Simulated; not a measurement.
# Ta (Im-3m) as a conductor: channels at the Fermi level, part 2 of 3

Is Ta (Im-3m) a good ballistic conductor?

unnamed code; plane-wave DFT, PBE, PAW files; ballistic transport by layer matching (Landauer), zero bias.

So far, lead conductance per cell (G₀): step 3 (current along the normal of (100)) 2.51.

**4. Current along the normal of (110)**

The cell is set up so that its first two vectors span the (110) plane. A perfect crystal passes every channel, so the count of right-moving states at the Fermi level is the result.

This run holds the same structure in another cell (a 3.303 → 2.860 Å, b 3.303 → 2.860 Å, c 3.303 → 4.671 Å, γ 90.0 → 109.5°).

File input.yaml:

```yaml
crystal:
  lattice:
    - [2.8601008575, 0.0, 0.0]
    - [-0.9533669525, 2.6965289483, 0.0]
    - [0.0, 0.0, 4.6705251426]
  atoms:
    - { symbol: Ta, position: [0.0, 0.0, 0.0] }
    - { symbol: Ta, position: [0.5, 0.5, 0.5] }
hamiltonian:
  xc: pbe
scf:
  occupations: { method: fermi_dirac, width: 0.1 }
kpoints:
  mp_grid: { grid: [15, 15, 9] }
output:
  transmission:
    leads: [[0, 0]]
    kmesh: [30, 30]
    e_range: [-0.27, 0.27]
    de: 0.036
```

Run with:

```sh
$ dft run input.yaml --threads 4 --pin off --max-ram 15360MiB --backend cpu --events-out ev --progress --plain --runs-dir out
```

Numbers of over 12 decimals in the logs are rounded to 6 here.

Output:

```text
[...]
Crystal: 2 atoms, lattice volume = 36.021 Å³
Basis set: ecut = 420 eV, 709 PW (Γ)
Bands: 17, of which v1, the nominal top of the filled ones, is band 13 counted from 1 (12 counted from 0)
Symmetry: 16 space group operations
[...]
k-points: 320 of 2025
[...]
SCF iter   1: F=—  HF=-19864.537704 eV  |F-HF|=—  |Δ(HF+E_count)|=         —  Δρ=2.11e-3  dr2=4.10e-4  ethr=1.77e-3  ⟨swp⟩=5.0  Hψ=23746  notcnv=0
[...]
SCF iter   6: F=-19864.538292 eV  HF=-19864.538292 eV  |F-HF|=5.82e-11  |Δ(HF+E_count)|=   1.48e-8  Δρ=8.53e-7  dr2=1.01e-10  ethr=3.57e-10  ⟨swp⟩=1.0  Hψ=16332  notcnv=0
SCF 1 converged in 6 iterations: F = -19864.538292 eV  dr2 = 1.01e-10
[...]
transmission: 200 of 1928 steps passed
transmission: 392 of 1928 steps passed
[...]
transmission: 1928 of 1928 steps passed
SCF converged after 6 iterations
Free energy (F): -19864.538292 eV
[...]
Internal energy: -19864.450738 eV  (E = F + TS)
E sigma→0 (E₀):  -19864.494515 eV
Entropy (-TS):   -0.087554 eV (-43.777 meV/atom)
Fermi energy:    18.656208 eV
[...]
--- Band table (eV; the first three rows and the last of 320) ---
  k-point 0: bands = [... 9 lower, 14.2687, 17.1004, 19.3776, 19.3782, 19.3789, 20.2292, 22.5365, 22.6529]
  k-point 1: bands = [... 9 lower, 14.2624, 17.1545, 19.2870, 19.3529, 19.5144, 19.8869, 22.5025, 22.5928]
  k-point 2: bands = [... 9 lower, 14.1945, 17.3139, 19.0376, 19.1961, 19.2456, 19.9167, 22.1881, 22.5864]
  k-point 319: bands = [... 9 lower, 15.7112, 16.3524, 17.1233, 19.2414, 20.3424, 20.3590, 20.6647, 25.6762]
--- Transmission ---
  basis      : 67 plane waves across, 8 finite elements along
  points     : 241, standing for a mesh of 30 x 30
[...]
crystal 0  : Ta2, at the sites [0, 0], period 4.6705 Å: whole cells are its period
[...]
filled         : 21.2 meV over the level at which it is neutral
    channels       : 1.727778e0 a spin
[...]
slowest decay  : 0.0242 /Å at (-0.3667, 0.0667)
```

Elapsed: 42 s, on 4 threads of AMD EPYC 9R45, shared host; peak memory 0.48 GiB; 1.9 min of CPU time.

Numbers from this step:

```yaml
fermi_energy: 18.66 eV
cell_area: 7.712 Å²
ballistic_conductance_of_the_lead: 1.74e15 S/m²
estimated_errors_of_the_lead_s_conductance: 0, 3.7, 1.5 % (band edges, k-mesh, distance from neutral)
lead_conductance_per_cell: 1.732 G₀
```

Per spin. Table of open channels, zone mean, lead by energy, zero at the Fermi level:

```
energy (eV)  open channels, zone mean, lead
     -0.270                            2.07
     -0.234                            2.05
     -0.198                            1.99
     -0.162                            1.95
     -0.126                            1.83
     -0.090                            1.82
     -0.054                            1.79
     -0.018                            1.76
      0.018                            1.73
      0.054                            1.64
      0.090                            1.60
      0.126                            1.54
      0.162                            1.52
      0.198                            1.49
      0.234                            1.44
      0.270                            1.37
```

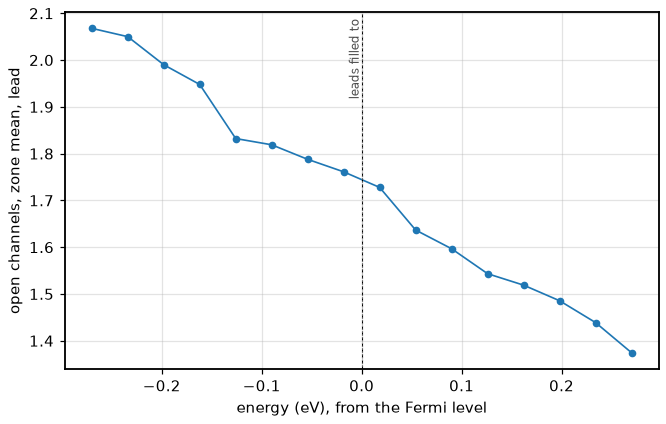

Open channels, zone mean, lead, plotted against energy.

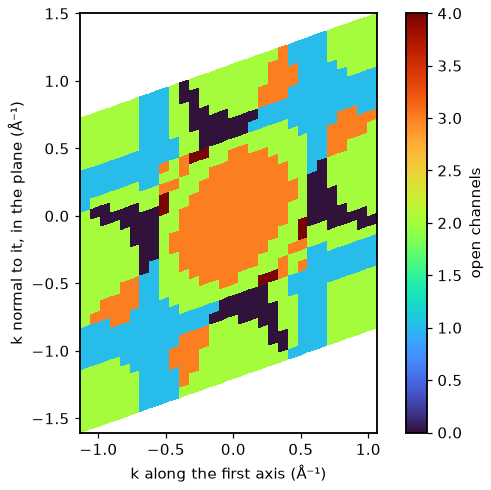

Open channels over k1 and k2. At -0.0180 eV from the Fermi level (the log's summary may quote the solved energy on the other side of it).

K parallel (0, 0); listed up to 1.5 Å⁻¹. Table of Im kz of the slowest decaying states by energy, zero at the Fermi level:

```
energy (eV)  decay 1 (Å⁻¹)  decay 2 (Å⁻¹)  decay 3 (Å⁻¹)  decay 4 (Å⁻¹)
     -0.270          0.105          0.400          0.793           1.19
     -0.234         0.0849          0.393          0.785           1.18
     -0.198         0.0567          0.386          0.777           1.18
     -0.162          0.378          0.768           1.18              -
     -0.126          0.371          0.760           1.17              -
     -0.090          0.363          0.751           1.17              -
     -0.054          0.355          0.742           1.17              -
     -0.018          0.347          0.733           1.16              -
      0.018          0.338          0.724           1.16              -
      0.054          0.330          0.714           1.16              -
      0.090          0.321          0.705           1.15              -
      0.126          0.312          0.694           1.15              -
      0.162          0.302          0.684           1.15              -
      0.198          0.292          0.673           1.14              -
      0.234          0.282          0.662           1.14              -
      0.270          0.272          0.651           1.13              -
```

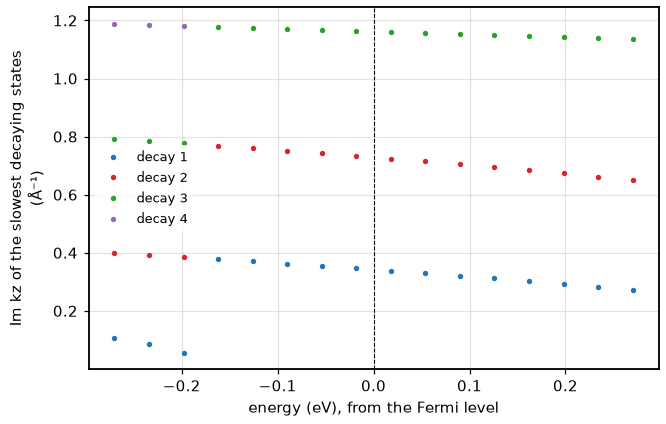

Im kz of the slowest decaying states against energy.

The ballistic conductance of the lead is 1.7e15 S/m², 2.6 % under the 1.8e15 S/m² of the last finished run, within the error estimates, leads' steps apart, of 2.9 and 3.7 %.

**5. Current along the normal of (111)**

System of this step: Ta. It takes space group Im-3m (No. 229, cubic). The conventional cell has a = 3.303 Å, b = 3.303 Å, c = 3.303 Å, α = 90.00°, β = 90.00°, γ = 90.00°. Ta has 8 Ta at 2.86 Å nearest. built on the (1 1 1) plane.

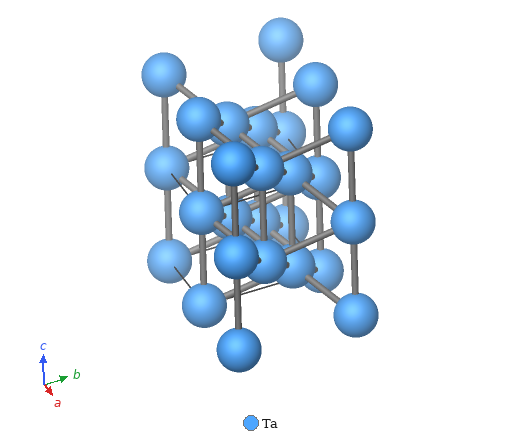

The cell of this step (tantalum blue). 2×1×2 cells are drawn. Some periodic images of atoms are drawn too.

File input.yaml:

```yaml
crystal:
  lattice:
    - [4.6705251426, 0.0, 0.0]
    - [-2.3352625713, 4.0447934225, 0.0]
    - [0.0, 0.0, 2.8601008575]
  atoms:
    - { symbol: Ta, position: [0.0, 0.0, 0.0] }
    - { symbol: Ta, position: [0.3333333333, 0.6666666667, 0.3333333333] }
    - { symbol: Ta, position: [0.6666666667, 0.3333333333, 0.6666666667] }
hamiltonian:
  xc: pbe
scf:
  occupations: { method: fermi_dirac, width: 0.1 }
kpoints:
  mp_grid: { grid: [10, 10, 14] }
output:
  transmission:
    leads: [[0, 0]]
    kmesh: [20, 20]
    e_range: [-0.27, 0.27]
    de: 0.036
```

Output:

```text
[...]
Crystal: 3 atoms, lattice volume = 54.031 Å³
Basis set: ecut = 420 eV, 1071 PW (Γ)
Bands: 24, of which v1, the nominal top of the filled ones, is band 20 counted from 1 (19 counted from 0)
Symmetry: 36 space group operations
[...]
k-points: 160 of 1400
[...]
SCF iter   1: F=—  HF=-29796.811311 eV  |F-HF|=—  |Δ(HF+E_count)|=         —  Δρ=2.05e-3  dr2=5.87e-4  ethr=1.77e-3  ⟨swp⟩=4.6  Hψ=15935  notcnv=0
[...]
SCF iter   6: F=-29796.811489 eV  HF=-29796.811489 eV  |F-HF|=5.46e-11  |Δ(HF+E_count)|=   4.21e-8  Δρ=5.28e-7  dr2=6.05e-11  ethr=5.12e-11  ⟨swp⟩=1.0  Hψ=11502  notcnv=0
SCF 1 converged in 6 iterations: F = -29796.811489 eV  dr2 = 6.05e-11
[...]
transmission: 30 of 264 steps passed
transmission: 54 of 264 steps passed
[...]
transmission: 264 of 264 steps passed
SCF converged after 6 iterations
Free energy (F): -29796.811489 eV
[...]
Internal energy: -29796.685045 eV  (E = F + TS)
E sigma→0 (E₀):  -29796.748267 eV
Entropy (-TS):   -0.126444 eV (-42.148 meV/atom)
Fermi energy:    18.659879 eV
[...]
--- Band table (eV; the first three rows and the last of 160) ---
  k-point 0: bands = [... 16 lower, 17.6167, 17.6167, 17.6167, 19.3777, 19.3785, 19.3785, 22.6529, 22.6529]
  k-point 1: bands = [... 16 lower, 17.3005, 17.7257, 17.7257, 19.3007, 19.3007, 19.5532, 22.5722, 22.5722]
  k-point 2: bands = [... 16 lower, 17.3925, 17.6658, 17.6658, 19.0577, 19.0577, 20.0792, 22.4254, 22.4254]
  k-point 159: bands = [... 16 lower, 18.0556, 18.0556, 18.3176, 18.3176, 18.8358, 20.3775, 20.9359, 20.9359]
--- Transmission ---
  basis      : 163 plane waves across, 6 finite elements along
  points     : 44, standing for a mesh of 20 x 20
[...]
crystal 0  : Ta3, at the sites [0, 0], period 2.8601 Å: whole cells are its period
[...]
filled         : 24.5 meV over the level at which it is neutral
    channels       : 4.147500e0 a spin
[...]
```

Run time: 78 s. Hardware: 4 threads; peak memory 0.58 GiB.

Numbers from this step:

* free energy: -29796.8115 eV
* energy at zero smearing: -29796.7483 eV
* cell area: 18.89 Å²
* ballistic conductance of the lead: 1.73e15 S/m²
* estimated errors of the lead's conductance: 0, 2.8, 1.7 % (band edges, k-mesh, distance from neutral)
* lead conductance per cell: 4.208 G₀

Per spin. Open channels, zone mean, lead against energy, zero at the Fermi level:

```
energy (eV)  open channels, zone mean, lead
     -0.270                            5.03
     -0.234                            5.08
     -0.198                            4.97
     -0.162                            4.84
     -0.126                            4.66
     -0.090                            4.48
     -0.054                            4.33
     -0.018                            4.27
      0.018                            4.15
      0.054                            4.10
      0.090                            3.89
      0.126                            3.79
      0.162                            3.71
      0.198                            3.64
      0.234                            3.55
      0.270                            3.37
```

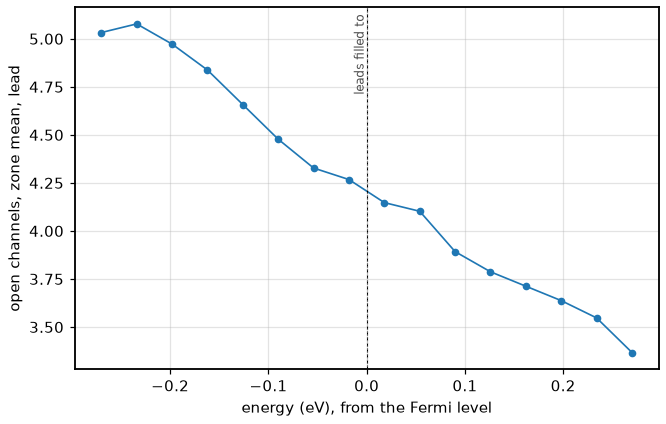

Open channels, zone mean, lead against energy.

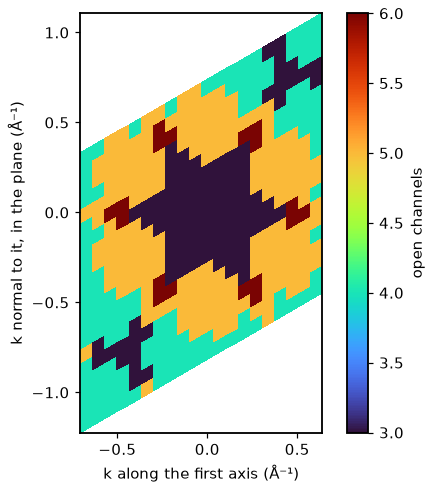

Open channels over k1 and k2. At -0.0180 eV from the Fermi level (the log's summary may quote the solved energy on the other side of it).

K parallel (0, 0); listed up to 1.5 Å⁻¹. Table of Im kz of the slowest decaying states by energy, zero at the Fermi level:

| energy (eV) | decay 1 (Å⁻¹) | decay 2 (Å⁻¹) | decay 3 (Å⁻¹) | decay 4 (Å⁻¹) |
| --- | --- | --- | --- | --- |
| -0.270 | 0.243 | 0.373 | 0.398 | 1.04 |
| -0.234 | 0.248 | 0.366 | 0.406 | 1.03 |
| -0.198 | 0.252 | 0.359 | 0.414 | 1.03 |
| -0.162 | 0.256 | 0.352 | 0.422 | 1.02 |
| -0.126 | 0.259 | 0.344 | 0.430 | 1.01 |
| -0.090 | 0.263 | 0.337 | 0.437 | 1.00 |
| -0.054 | 0.267 | 0.329 | 0.444 | 0.998 |
| -0.018 | 0.270 | 0.321 | 0.451 | 0.990 |
| 0.018 | 0.274 | 0.313 | 0.458 | 0.983 |
| 0.054 | 0.277 | 0.305 | 0.464 | 0.976 |
| 0.090 | 0.280 | 0.297 | 0.470 | 0.968 |
| 0.126 | 0.283 | 0.288 | 0.476 | 0.961 |
| 0.162 | 0.279 | 0.286 | 0.482 | 0.953 |
| 0.198 | 0.270 | 0.289 | 0.487 | 0.945 |
| 0.234 | 0.261 | 0.292 | 0.493 | 0.937 |
| 0.270 | 0.251 | 0.295 | 0.498 | 0.929 |

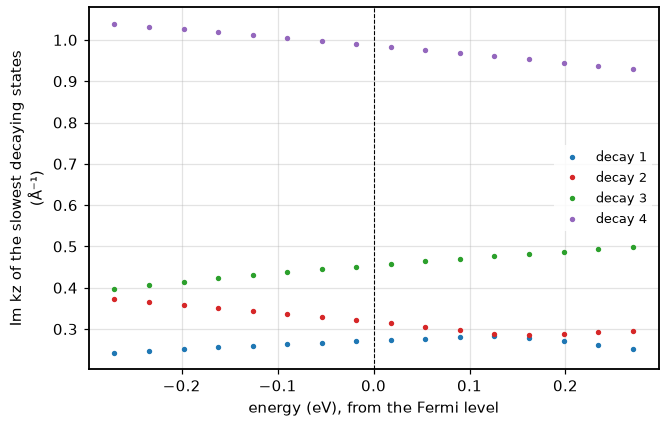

Im kz of the slowest decaying states, plotted against energy.

The ballistic conductance of the lead is 1.7e15 S/m², 0.79 % under the 1.7e15 S/m² of the last finished run, within the error estimates, leads' steps apart, of 3.7 and 2.8 %.

**6. Figures of merit**

This step: plane-wave DFT, PBE, PAW files; ballistic transport by layer matching (Landauer), zero bias; Drude sums at 300 K from the states by energy.

Numbers from this step:

```yaml
neutral_level: -0.01962 eV from the run's Fermi level
dos_at_the_fermi_level: 1.288 states/eV a cell
dos_at_the_fermi_level_per_atom: 1.288 states/eV an atom
plasma_energies: 8.869, 8.869, 8.869 eV
r_m_s_fermi_speed: 648796 m/s
resistivity_x_relaxation_time_principal_values: 6.22e-22, 6.22e-22, 6.22e-22 Ω m s
resistivity_x_relaxation_time: 6.22e-22 Ω m s
```

Conductivity over relaxation time, 300 K, Cartesian axes of the cell (S/(m s)):

```
1607609999999999934464                  -3071                   3071
                 -3071 1607609999999999934464                   3071
                  3071                   3071 1607609999999999934464
```

The density of states, thermal kernel of 300 K has structure finer than the step of the table below, so its rows give means over 0.25 eV, whole bins alone (the curve runs from -1.5 to 1.5 eV). Peaks (eV: height): -1.400: 2.47, -0.300: 2.05.

Density of states, thermal kernel of 300 K against energy, zero at the neutral level; means over each step:

```
energy (eV)  density of states, thermal kernel of 300 K (states/eV a cell)
      -1.25                                                           1.86
      -1.00                                                           1.36
      -0.75                                                           1.34
      -0.50                                                           1.53
      -0.25                                                           1.86
       0.00                                                           1.31
       0.25                                                           1.00
       0.50                                                          0.812
       0.75                                                          0.486
       1.00                                                          0.334
       1.25                                                          0.312
```

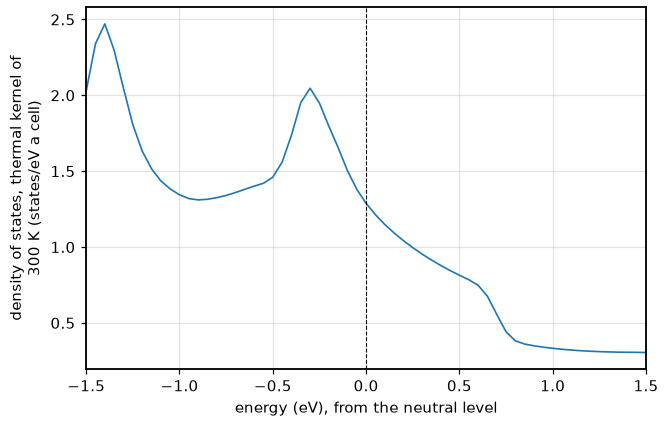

Density of states, thermal kernel of 300 K, plotted against energy.

Table of squared plasma energy, xx = yy = zz by chemical potential, zero at the neutral level:

```
chemical potential (eV)  squared plasma energy, xx = yy = zz (eV²)
                   -1.4                                       40.0
                   -1.2                                       46.6
                   -1.0                                       50.8
                   -0.8                                       55.5
                   -0.6                                       57.1
                   -0.4                                       65.5
                   -0.2                                       80.2
                    0.0                                       78.7
                    0.2                                       72.4
                    0.4                                       63.5
                    0.6                                       52.4
                    0.8                                       43.2
                    1.0                                       38.9
                    1.2                                       36.6
                    1.4                                       36.3
```

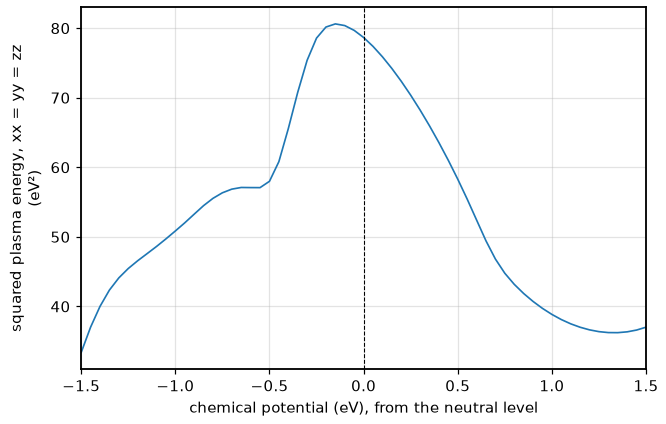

Squared plasma energy, xx = yy = zz, plotted against chemical potential.

The last column is rho x lambda for a spherical Fermi surface alone. Sharvin, by row:

```
   run  G per area (S/m²)  0.75 / (G per area) (Ω m²)
hkl100            1.79e15                    4.20e-16
hkl110            1.74e15                    4.31e-16
hkl111            1.73e15                    4.35e-16
```

**7. Transmission mesh of span 20 Å**

This step: plane-wave DFT, PBE, PAW files; ballistic transport by layer matching (Landauer), zero bias.

System of this step: Ta. The structure is cubic, space group Im-3m (No. 229). The conventional cell has a = 3.303 Å, b = 3.303 Å, c = 3.303 Å, α = 90.00°, β = 90.00°, γ = 90.00°. Nearest to Ta lie 8 Ta at 2.86 Å. built on the (1 1 0) plane.

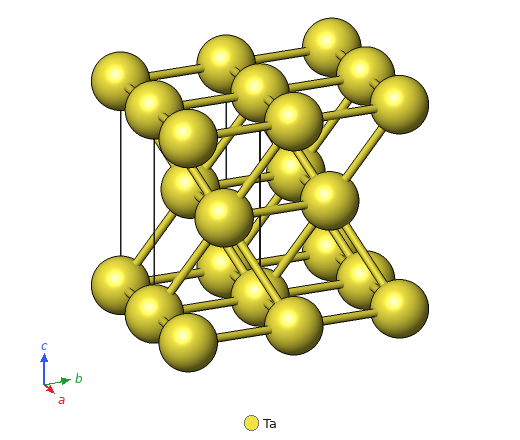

The cell of this step (tantalum yellow). 2×2×1 cells are drawn. Some periodic images of atoms are drawn too.

File input.yaml:

```yaml
crystal:
  lattice:
    - [2.8601008575, 0.0, 0.0]
    - [-0.9533669525, 2.6965289483, 0.0]
    - [0.0, 0.0, 4.6705251426]
  atoms:
    - { symbol: Ta, position: [0.0, 0.0, 0.0] }
    - { symbol: Ta, position: [0.5, 0.5, 0.5] }
hamiltonian:
  xc: pbe
scf:
  occupations: { method: fermi_dirac, width: 0.1 }
kpoints:
  mp_grid: { grid: [15, 15, 9] }
output:
  transmission: { leads: [[0, 0]], kmesh: [8, 8], e_range: [-0.27, 0.27], de: 0.036 }
```

Output:

```text
[...]
Crystal: 2 atoms, lattice volume = 36.021 Å³
Basis set: ecut = 420 eV, 709 PW (Γ)
Bands: 17, of which v1, the nominal top of the filled ones, is band 13 counted from 1 (12 counted from 0)
Symmetry: 16 space group operations
[...]
k-points: 320 of 2025
[...]
SCF iter   1: F=—  HF=-19864.537704 eV  |F-HF|=—  |Δ(HF+E_count)|=         —  Δρ=2.11e-3  dr2=4.10e-4  ethr=1.77e-3  ⟨swp⟩=5.0  Hψ=23746  notcnv=0
[...]
SCF iter   6: F=-19864.538292 eV  HF=-19864.538292 eV  |F-HF|=5.82e-11  |Δ(HF+E_count)|=   1.48e-8  Δρ=8.53e-7  dr2=1.01e-10  ethr=3.57e-10  ⟨swp⟩=1.0  Hψ=16332  notcnv=0
SCF 1 converged in 6 iterations: F = -19864.538292 eV  dr2 = 1.01e-10
[...]
transmission: 24 of 168 steps passed
transmission: 40 of 168 steps passed
[...]
transmission: 168 of 168 steps passed
SCF converged after 6 iterations
Free energy (F): -19864.538292 eV
[...]
Internal energy: -19864.450738 eV  (E = F + TS)
E sigma→0 (E₀):  -19864.494515 eV
Entropy (-TS):   -0.087554 eV (-43.777 meV/atom)
Fermi energy:    18.656208 eV
[...]
--- Band table (eV; the first three rows and the last of 320) ---
  k-point 0: bands = [... 9 lower, 14.2687, 17.1004, 19.3776, 19.3782, 19.3789, 20.2292, 22.5365, 22.6529]
  k-point 1: bands = [... 9 lower, 14.2624, 17.1545, 19.2870, 19.3529, 19.5144, 19.8869, 22.5025, 22.5928]
  k-point 2: bands = [... 9 lower, 14.1945, 17.3139, 19.0376, 19.1961, 19.2456, 19.9167, 22.1881, 22.5864]
  k-point 319: bands = [... 9 lower, 15.7112, 16.3524, 17.1233, 19.2414, 20.3424, 20.3590, 20.6647, 25.6762]
--- Transmission ---
  basis      : 67 plane waves across, 8 finite elements along
  points     : 21, standing for a mesh of 8 x 8
[...]
crystal 0  : Ta2, at the sites [0, 0], period 4.6705 Å: whole cells are its period
[...]
filled         : 25.0 meV over the level at which it is neutral
    channels       : 1.640625e0 a spin
[...]
slowest decay  : 0.1524 /Å at (-0.3750, 0.1250)
```

Run time: 4.5 s. Hardware: 4 threads; peak memory 0.49 GiB; 13 s of CPU time.

The run finished with changed settings (output.transmission.kmesh = [8, 8]); it serves as a test.

(Continued in part 3 of 3.)

[Logs are printed without paths, hosts, clocks, repeated set-up lines and the standing remarks that a program may print on its own settings, such as how far it seeks lower states.]

[Hosts, paths, dates, database ids (printed as entryN), source tags and the programs' standing remarks are cut or masked in the printed files.]
